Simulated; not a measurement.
# How the atoms sit in AuSb₂

AuSb₂ in the cubic space group Pa3̄, a = 6.590 Å. Cell and atoms were relaxed with PBEsol with D3(BJ) dispersion.

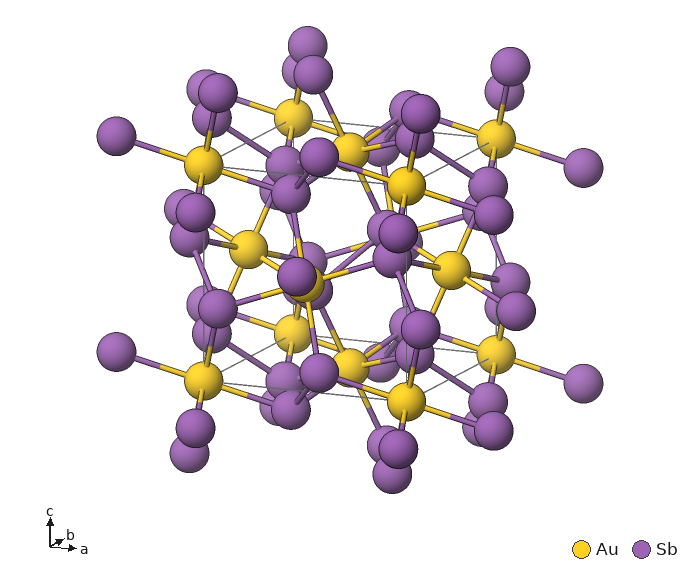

Thin lines mark the conventional cell. Atoms beyond the cell are drawn where they complete the neighbours of those inside.

Each Au has six Sb neighbours, 2.73 Å away, at the corners of an octahedron. The AuSb₆ octahedra share corners with one another. Each Sb is bound to three Au and one Sb. The bonds link all atoms into one three-dimensional net.

With 4 formula units in a cell of 286.2 Å³ the density is 10.22 g/cm³.

Run time: 32 s on 8 threads of Arm Neoverse V2, shared host (cell relaxation, PBEsol+D3(BJ), Sb2Au, 12 atoms, k-mesh 6×6×6, cutoff 420 eV).
